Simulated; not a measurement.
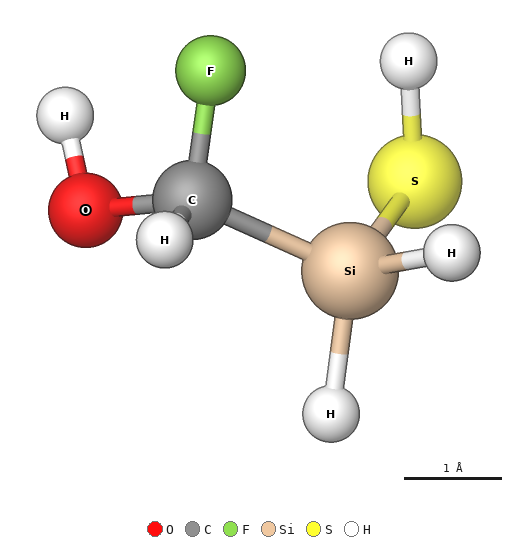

**Figure 1.** The structure as given in the input (ball-and-stick view, seen at a tilt).

# CH5FOSSi: geometry relaxation

- system: CH5FOSSi
- method: RKS PBE-D4/def2-SVP

The geometry: force-field start. Figures and captions count atoms from 1; the log counts them from 0 in places.

## The program's output
```
Functional definition: PBE
  name "PBE"
  cite "Perdew, Burke & Ernzerhof, Phys. Rev. Lett. 77, 3865 (1996) doi:10.1103/PhysRevLett.77.3865"
  parent pbe
  parameter kappa = 0.804
  parameter beta = 0.06672455060314922
  exchange = pbe_x(kappa = kappa, mu = beta*pi^2/3)
  correlation = pbe_c(beta = beta)
1140 factors; their error is unknown
mean field evaluation 1: about -24565.4953 eV, gradient 4.7e1 eV
mean field evaluation 2: about -24555.2380 eV, gradient 8.6e1 eV
mean field evaluation 4: about -24569.8786 eV, gradient 5.3e0 eV
mean field evaluation 8: about -24569.9281 eV, gradient 1.5e-1 eV
mean field evaluation 16: about -24569.8491 eV, gradient 1.9e-4 eV
mean field -24569.84907261 eV, -902.9252993764 hartree, gradient 3.3e-5 eV, S^2 0.000000; 0 other end points of the search recorded, 0 dependent functions left out
the calculation of the forces begins
reference -24569.84910411 eV, -902.9253005340 hartree; 29, 29 occupied and 74, 74 virtual orbitals, 1140 factors
relax step   1: F+E_penalty+E_count = -24570.07282151 eV  Δ(F+E_penalty+E_count) = +0.000e0 eV  max|allowed force component| = 2.486e0 eV/Å  Δτ_max = 0.0000 Å  (28 SCF iters, accepted)
these checks for a lower state are left out or cut short: starts, cluster_reference, orbital_swaps, neighbouring_geometries, increment
1140 factors; their error is unknown
mean field -24570.18731656 eV, -902.9377296123 hartree, gradient 2.6e-5 eV, S^2 0.000000; 0 other end points of the search recorded, 0 dependent functions left out
[... from here on the field's lines of each further geometry are left out, up to the last ...]
relax step   2: F+E_penalty+E_count = -24570.41104619 eV  Δ(F+E_penalty+E_count) = -3.382e-1 eV  max|allowed force component| = 1.135e0 eV/Å  Δτ_max = 0.1441 Å  (28 SCF iters, accepted)
relax step   3: F+E_penalty+E_count = -24570.46912180 eV  Δ(F+E_penalty+E_count) = -5.808e-2 eV  max|allowed force component| = 4.697e-1 eV/Å  Δτ_max = 0.1453 Å  (28 SCF iters, accepted)
relax step   4: F+E_penalty+E_count = -24570.54074367 eV  Δ(F+E_penalty+E_count) = -7.162e-2 eV  max|allowed force component| = 4.935e-1 eV/Å  Δτ_max = 0.1168 Å  (29 SCF iters, accepted)
relax step   5: F+E_penalty+E_count = -24570.64156448 eV  Δ(F+E_penalty+E_count) = -1.008e-1 eV  max|allowed force component| = 5.173e-1 eV/Å  Δτ_max = 0.2000 Å  (35 SCF iters, accepted)
relax step   6: F+E_penalty+E_count = -24570.71813545 eV  Δ(F+E_penalty+E_count) = -7.657e-2 eV  max|allowed force component| = 4.289e-1 eV/Å  Δτ_max = 0.2000 Å  (29 SCF iters, accepted)
relax step   7: F+E_penalty+E_count = -24570.74060734 eV  Δ(F+E_penalty+E_count) = -2.247e-2 eV  max|allowed force component| = 1.282e0 eV/Å  Δτ_max = 0.1952 Å  (29 SCF iters, accepted)
relax step   8: F+E_penalty+E_count = -24570.78036292 eV  Δ(F+E_penalty+E_count) = -3.976e-2 eV  max|allowed force component| = 4.481e-1 eV/Å  Δτ_max = 0.0835 Å  (28 SCF iters, accepted)
relax step   9: F+E_penalty+E_count = -24570.76952697 eV  Δ(F+E_penalty+E_count) = +1.084e-2 eV  max|allowed force component| = 3.551e-1 eV/Å  Δτ_max = 0.0936 Å  (29 SCF iters, rejected (line search))
relax step  10: F+E_penalty+E_count = -24570.79095560 eV  Δ(F+E_penalty+E_count) = -1.059e-2 eV  max|allowed force component| = 5.648e-2 eV/Å  Δτ_max = 0.0457 Å  (28 SCF iters, accepted)
relax step  11: F+E_penalty+E_count = -24570.79360017 eV  Δ(F+E_penalty+E_count) = -2.645e-3 eV  max|allowed force component| = 4.683e-2 eV/Å  Δτ_max = 0.0767 Å  (28 SCF iters, accepted)
relax step  12: F+E_penalty+E_count = -24570.79394633 eV  Δ(F+E_penalty+E_count) = -3.462e-4 eV  max|allowed force component| = 5.209e-2 eV/Å  Δτ_max = 0.0304 Å  (30 SCF iters, accepted)
the calculation of the forces begins
reference -24570.56015047 eV, -902.9514310058 hartree; 29, 29 occupied and 74, 74 virtual orbitals, 1140 factors
relax step  13: F+E_penalty+E_count = -24570.79451649 eV  Δ(F+E_penalty+E_count) = -5.702e-4 eV  max|allowed force component| = 1.091e-2 eV/Å  Δτ_max = 0.0198 Å  (29 SCF iters, accepted)
```

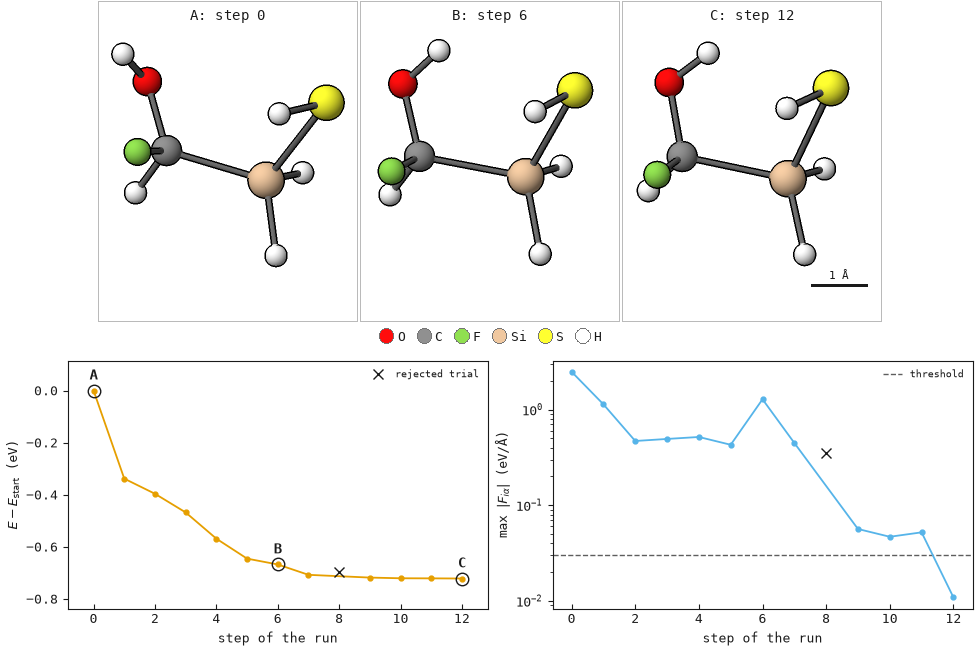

**Figure 2.** Frames of the relaxation (ball-and-stick view, seen at a tilt) above the curves, on which the letters mark them (the first geometry is step 0 here and step 1 in the log).

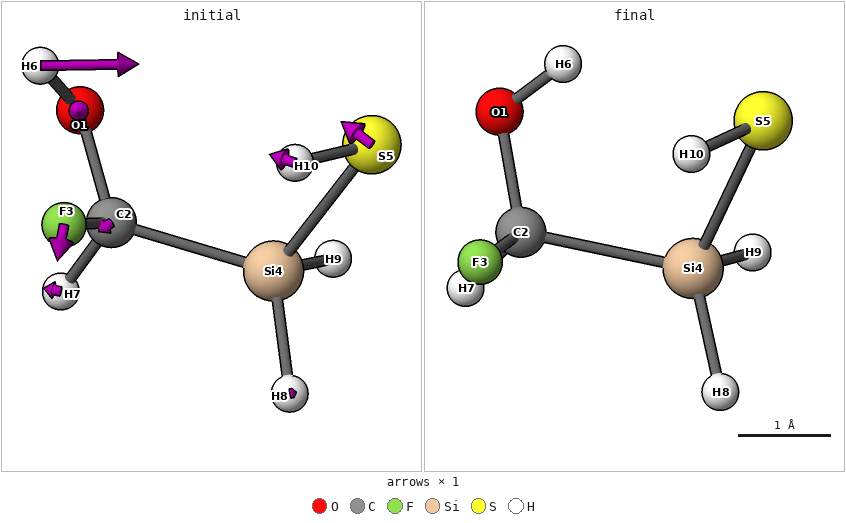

**Figure 3.** Before (left) and after (right) the relaxation, at one scale (ball-and-stick view, seen at a tilt). The pink arrows give the displacements, at true length. H6 moves most after the best rigid fit: 1.10 Å. By element the largest moves are H 1.10 Å, S 0.46 Å, F 0.43 Å, O 0.26 Å, C 0.19 Å, Si 0.06 Å. Among the contacts that change: C2–Si4 1.861 → 1.932 Å, C2–F3 1.363 → 1.422 Å, O1–H6 1.042 → 0.988 Å, Si4–H8 1.456 → 1.501 Å. Among the angles that change: O1–C2–Si4 121.3° → 111.5°, C2–Si4–S5 109.2° → 101.6°, Si4–C2–H7 108.6° → 115.5°. After 12 geometry steps the energy has fallen by 0.722 eV. Largest force component: 2.5 eV/Å at the start, 0.011 eV/Å at the end. The line search rejected the trial step at point 8 (counted from 0) and went back. (Atoms are counted from 1 in the order of the input.)

```
1140 factors; their error is unknown
mean field -24570.56012000 eV, -902.9514298862 hartree, gradient 1.6e-5 eV, S^2 0.000000; 1 other end points of the search recorded, 0 dependent functions left out
the calculation of the forces begins
reference -24570.56015047 eV, -902.9514310058 hartree; 29, 29 occupied and 74, 74 virtual orbitals, 1140 factors
Total energy: -24570.79454696 eV, -902.9600449179 hartree
Atom 0 at    -0.873834     0.848658     1.329498 Å, force    -0.006721     0.003319    -0.007913 eV/Å
Atom 1 at     0.376183     0.418757     0.951874 Å, force    -0.010906    -0.005281     0.008137 eV/Å
Atom 2 at     1.099649     1.452045     0.295549 Å, force     0.005155     0.003898    -0.005675 eV/Å
Atom 3 at     0.273315    -0.994178    -0.361386 Å, force     0.003228    -0.005835    -0.003222 eV/Å
Atom 4 at    -1.159597    -0.174632    -1.776750 Å, force     0.008194     0.004388     0.003225 eV/Å
Atom 5 at    -1.434773     0.849461     0.516506 Å, force     0.002233     0.001568     0.006079 eV/Å
Atom 6 at     0.940863     0.171917     1.878154 Å, force     0.006099    -0.000363    -0.003940 eV/Å
Atom 7 at     1.602044    -1.299058    -0.990390 Å, force    -0.000433     0.002254     0.002091 eV/Å
Atom 8 at    -0.368067    -2.240114     0.175378 Å, force    -0.001710     0.000175    -0.002253 eV/Å
Atom 9 at    -0.372583     0.916044    -2.015434 Å, force    -0.005137    -0.004124     0.003471 eV/Å
Dipole moment:     0.086540    -0.212631    -0.066141 e Å
```

## Trajectory as extended XYZ (Å, eV, eV/Å), 13 frames, from step=1 to step=13
```
10
Properties=species:S:1:pos:R:3:forces:R:3 step=1 energy=-24570.07282
O    -0.9620    0.6549    1.4948   -1.7709   1.8044  -0.2329
C     0.2240    0.3173    0.8918    0.3809   0.4240   1.4760
F     0.6681    1.4747    0.3260    1.3142   1.4254  -1.1034
Si    0.3014   -1.0024   -0.4182   -1.9316  -1.0828  -1.1394
S    -0.9665   -0.4113   -2.1204   -0.1252  -0.6499   0.4424
H    -1.1235    1.6423    1.2040    0.2566  -2.4856   0.6053
H     0.9355    0.0497    1.7077    0.4062  -0.1783   0.1720
H     1.6424   -1.2474   -0.9284    0.9519  -0.0350   0.0056
H    -0.3058   -2.2865    0.1386    0.1977   0.3001  -0.1903
H    -0.3304    0.7576   -2.2929    0.3202   0.4776  -0.0353
10
Properties=species:S:1:pos:R:3:forces:R:3 step=2 energy=-24570.41105
O    -0.9513    0.6276    1.5012   -0.5556   1.0932  -0.1546
C     0.2739    0.3546    0.9066    0.0561  -0.0919   0.4770
F     0.7403    1.5180    0.3110    0.4329   0.5328  -0.2719
Si    0.2312   -0.9819   -0.4462   -0.4846  -0.6169  -0.3680
S    -1.0492   -0.3965   -2.1064    0.3388   0.0135   0.3227
H    -1.1990    1.5333    1.1476    0.0885  -1.1350   0.3448
H     1.0088    0.0604    1.7050   -0.0068   0.0341  -0.0350
H     1.6532   -1.2175   -0.8396    0.1907  -0.0264  -0.1647
H    -0.3505   -2.2626    0.0927    0.0227   0.0962  -0.0056
H    -0.2742    0.7137   -2.2689   -0.0826   0.1004  -0.1448
10
Properties=species:S:1:pos:R:3:forces:R:3 step=3 energy=-24570.46912
O    -0.9431    0.6319    1.5236    0.2057   0.4270  -0.0278
C     0.2978    0.3672    0.9318    0.0511  -0.2046   0.1111
F     0.7891    1.5270    0.3097   -0.0105  -0.0340   0.0612
Si    0.2199   -1.0177   -0.4187    0.4697   0.3558  -0.1231
S    -1.0107   -0.3533   -2.0577   -0.1361   0.2347  -0.2479
H    -1.2670    1.4446    1.0756   -0.1004  -0.3665   0.0045
H     1.0362    0.0826    1.7314   -0.1808   0.0879  -0.0324
H     1.6513   -1.2573   -0.8523   -0.1238  -0.0720   0.0151
H    -0.3702   -2.2787    0.1341   -0.1185   0.0218  -0.0655
H    -0.3200    0.8025   -2.3745   -0.0564  -0.4500   0.3046
10
Properties=species:S:1:pos:R:3:forces:R:3 step=4 energy=-24570.54074
O    -0.9191    0.6492    1.5440    0.2416   0.4678  -0.1486
C     0.3163    0.3774    0.9441   -0.0633  -0.0791   0.0420
F     0.8069    1.5370    0.3184    0.0330   0.0163   0.0215
Si    0.2312   -0.9991   -0.4220    0.2322   0.1137  -0.0122
S    -1.0289   -0.3537   -2.0439   -0.0042   0.2997  -0.1215
H    -1.3136    1.3702    0.9987   -0.0375  -0.4935   0.0782
H     1.0519    0.1061    1.7468   -0.1936  -0.0159  -0.0212
H     1.6452   -1.2761   -0.8819   -0.0892  -0.0278   0.0317
H    -0.4048   -2.2467    0.1127   -0.0147   0.0035   0.0062
H    -0.3019    0.7847   -2.3139   -0.1042  -0.2847   0.1238
10
Properties=species:S:1:pos:R:3:forces:R:3 step=5 energy=-24570.64156
O    -0.8729    0.7104    1.5397   -0.1841   0.5035  -0.4014
C     0.3429    0.3953    0.9479   -0.0559  -0.0549   0.2310
F     0.9060    1.5417    0.3602    0.1017   0.0056  -0.0548
Si    0.2426   -0.9718   -0.4256    0.0513  -0.0029   0.0741
S    -1.0716   -0.3380   -2.0166   -0.0009   0.1511   0.0494
H    -1.3765    1.2340    0.8664    0.0847  -0.5173   0.2516
H     1.0094    0.0829    1.7903    0.0233  -0.0611  -0.1322
H     1.6347   -1.2781   -0.9124   -0.0157   0.0039  -0.0146
H    -0.3974   -2.2093    0.1314    0.0091   0.0015   0.0071
H    -0.3339    0.7818   -2.2784   -0.0136  -0.0293  -0.0102
10
Properties=species:S:1:pos:R:3:forces:R:3 step=6 energy=-24570.71813
O    -0.8667    0.7794    1.5040    0.0132   0.1122  -0.4289
C     0.3582    0.4114    0.9656   -0.1823  -0.0184  -0.0505
F     0.9859    1.5282    0.3764    0.1024  -0.0430  -0.0435
Si    0.2452   -0.9601   -0.4057    0.0016   0.0329   0.0763
S    -1.1078   -0.2903   -1.9583   -0.0163   0.0687   0.1321
H    -1.4260    1.0832    0.7447    0.1689  -0.2961   0.3041
H     1.0053    0.0673    1.8074   -0.1018   0.0820   0.0462
H     1.6169   -1.2696   -0.9417   -0.0102   0.0130   0.0041
H    -0.3873   -2.1988    0.1611    0.0031   0.0133  -0.0208
H    -0.3406    0.7981   -2.2505    0.0215   0.0354  -0.0191
10
Properties=species:S:1:pos:R:3:forces:R:3 step=7 energy=-24570.74061
O    -0.8535    0.8244    1.4547   -0.7284   0.0173  -1.2820
C     0.3747    0.4221    0.9670   -0.0726  -0.0149   0.0322
F     1.0507    1.5054    0.3574    0.0613  -0.0513  -0.0400
Si    0.2493   -0.9572   -0.3842    0.0754  -0.0144   0.0540
S    -1.1370   -0.2315   -1.8839   -0.0229   0.0669   0.1121
H    -1.4563    0.9219    0.6391    0.7485  -0.1263   1.1170
H     0.9912    0.0952    1.8370   -0.0399   0.0928   0.0217
H     1.6063   -1.2710   -0.9520   -0.0313   0.0032  -0.0119
H    -0.3962   -2.1934    0.1720    0.0036   0.0028  -0.0143
H    -0.3460    0.8330   -2.2042    0.0063   0.0239   0.0111
10
Properties=species:S:1:pos:R:3:forces:R:3 step=8 energy=-24570.78036
O    -0.8643    0.8280    1.4041   -0.1087  -0.0716  -0.4481
C     0.3766    0.4207    0.9547   -0.0849  -0.0449   0.1454
F     1.0587    1.4874    0.3248    0.0848   0.0169  -0.0434
Si    0.2613   -0.9728   -0.3771    0.0604  -0.0206   0.0683
S    -1.1413   -0.2035   -1.8373   -0.0470   0.0443   0.0079
H    -1.4419    0.8841    0.5978    0.1414  -0.0072   0.3105
H     0.9760    0.1255    1.8481   -0.0351   0.0830  -0.0245
H     1.6130   -1.2912   -0.9531   -0.0339  -0.0001  -0.0262
H    -0.3956   -2.2046    0.1743    0.0121  -0.0063  -0.0166
H    -0.3593    0.8754   -2.1335    0.0109   0.0065   0.0267
10
Properties=species:S:1:pos:R:3:forces:R:3 step=9 energy=-24570.76953 accepted=F
O    -0.8714    0.8453    1.3834   -0.0195   0.0718  -0.1530
C     0.3763    0.4338    0.9752    0.0269  -0.1223  -0.0096
F     1.0935    1.4683    0.3163   -0.1186  -0.0185   0.0067
Si    0.2712   -0.9853   -0.3389   -0.1451  -0.0267  -0.3551
S    -1.1266   -0.2090   -1.8199   -0.0666   0.0880   0.1581
H    -1.4500    0.8738    0.5836    0.0582  -0.0168   0.0116
H     0.9531    0.1882    1.8911    0.0499  -0.0437   0.0582
H     1.5631   -1.2892   -1.0323    0.1659   0.0002   0.1527
H    -0.3821   -2.2532    0.1403    0.0468   0.0988   0.1031
H    -0.3440    0.8762   -2.0959    0.0022  -0.0308   0.0273
10
Properties=species:S:1:pos:R:3:forces:R:3 step=10 energy=-24570.79096
O    -0.8709    0.8286    1.3695    0.0329   0.0213  -0.0165
C     0.3770    0.4197    0.9555   -0.0319  -0.0565   0.0439
F     1.0759    1.4712    0.3107    0.0295   0.0340  -0.0225
Si    0.2693   -0.9817   -0.3685   -0.0272  -0.0228   0.0153
S    -1.1550   -0.1840   -1.8024    0.0283   0.0164   0.0199
H    -1.4400    0.8710    0.5658   -0.0168  -0.0192  -0.0265
H     0.9610    0.1548    1.8659   -0.0160   0.0184  -0.0059
H     1.6069   -1.2957   -0.9734    0.0000   0.0028  -0.0259
H    -0.3843   -2.2212    0.1692    0.0139  -0.0014   0.0026
H    -0.3566    0.8862   -2.0891   -0.0127   0.0070   0.0156
10
Properties=species:S:1:pos:R:3:forces:R:3 step=11 energy=-24570.79360
O    -0.8766    0.8433    1.3260    0.0298   0.0189   0.0018
C     0.3769    0.4172    0.9518   -0.0331   0.0008   0.0397
F     1.0998    1.4508    0.2959   -0.0040   0.0032   0.0002
Si    0.2766   -0.9977   -0.3582    0.0108   0.0349  -0.0176
S    -1.1576   -0.1678   -1.7660   -0.0401  -0.0153  -0.0468
H    -1.4360    0.8520    0.5113    0.0358  -0.0213   0.0075
H     0.9399    0.1733    1.8804   -0.0089   0.0039  -0.0120
H     1.6022   -1.3022   -0.9938    0.0013  -0.0030   0.0079
H    -0.3659   -2.2426    0.1802   -0.0050   0.0057  -0.0133
H    -0.3761    0.9226   -2.0245    0.0133  -0.0276   0.0326
10
Properties=species:S:1:pos:R:3:forces:R:3 step=12 energy=-24570.79395
O    -0.8743    0.8503    1.3210   -0.0209   0.0136  -0.0033
C     0.3774    0.4193    0.9517   -0.0196   0.0013   0.0021
F     1.1045    1.4508    0.2958    0.0070   0.0071  -0.0058
Si    0.2750   -0.9934   -0.3616   -0.0132  -0.0521   0.0015
S    -1.1649   -0.1768   -1.7715    0.0505   0.0346   0.0093
H    -1.4319    0.8468    0.5050    0.0091   0.0000   0.0214
H     0.9370    0.1756    1.8821    0.0070  -0.0066  -0.0171
H     1.6012   -1.2980   -0.9963   -0.0028   0.0054   0.0049
H    -0.3684   -2.2393    0.1726    0.0127  -0.0066   0.0096
H    -0.3725    0.9136   -1.9958   -0.0296   0.0034  -0.0226
10
Properties=species:S:1:pos:R:3:forces:R:3 step=13 energy=-24570.79452
O    -0.8738    0.8487    1.3295   -0.0067   0.0033  -0.0079
C     0.3762    0.4188    0.9519   -0.0109  -0.0053   0.0081
F     1.0996    1.4520    0.2955    0.0052   0.0039  -0.0057
Si    0.2733   -0.9942   -0.3614    0.0032  -0.0058  -0.0032
S    -1.1596   -0.1746   -1.7768    0.0082   0.0044   0.0032
H    -1.4348    0.8495    0.5165    0.0022   0.0016   0.0061
H     0.9409    0.1719    1.8782    0.0061  -0.0004  -0.0039
H     1.6020   -1.2991   -0.9904   -0.0004   0.0023   0.0021
H    -0.3681   -2.2401    0.1754   -0.0017   0.0002  -0.0023
H    -0.3726    0.9160   -2.0154   -0.0051  -0.0041   0.0035
```

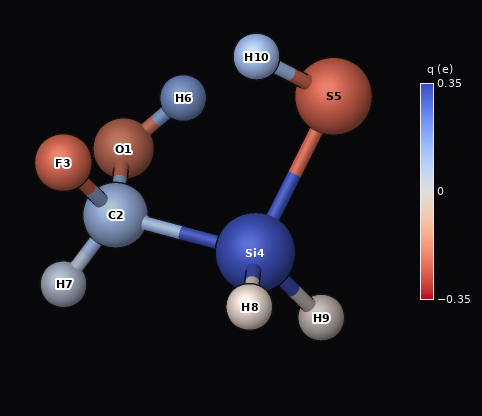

**Figure 4.** Mulliken charges, as the colour of each atom (ball-and-stick view, seen at a tilt; atoms are numbered from 1 in the order of the input). By element: O −0.21, C +0.11, F −0.24, Si +0.33, S −0.25 and H −0.03 to +0.16 e.

The run was set up as follows.

## The input
```yaml
crystal:
  periodic: [false, false, false]
  atoms:
    - {symbol: O, position_ang: [-0.962000, 0.654900, 1.494800]}
    - {symbol: C, position_ang: [0.224000, 0.317300, 0.891800]}
    - {symbol: F, position_ang: [0.668100, 1.474700, 0.326000]}
    - {symbol: Si, position_ang: [0.301400, -1.002400, -0.418200]}
    - {symbol: S, position_ang: [-0.966500, -0.411300, -2.120400]}
    - {symbol: H, position_ang: [-1.123500, 1.642300, 1.204000]}
    - {symbol: H, position_ang: [0.935500, 0.049700, 1.707700]}
    - {symbol: H, position_ang: [1.642400, -1.247400, -0.928400]}
    - {symbol: H, position_ang: [-0.305800, -2.286500, 0.138600]}
    - {symbol: H, position_ang: [-0.330400, 0.757600, -2.292900]}
basis:
  gaussian: {orbitals: def2-SVP}
hamiltonian: {xc: pbe, dispersion: d4}
relax: {f_tol: 0.03, max_steps: 200}
```

Run as:
```bash
dft run in.yaml --threads 4 --pin off --events-out ev --progress --plain --max-ram 10444MiB
```

## Summary

```csv
quantity,value
outcome,converged
total energy,−24570.7945 eV
mean-field energy,−24570.5602 eV
dispersion energy,−0.2344 eV
SCF solution under orbital rotations,stable
largest force (length of the vector) at the end,0.015 eV/Å
dipole moment,1.15 D
hardware,"4 threads of Arm Neoverse V2, 23 GiB of memory available, shared host"
wall time,14 s (CPU time 50 s)
peak memory,0.19 GiB
```
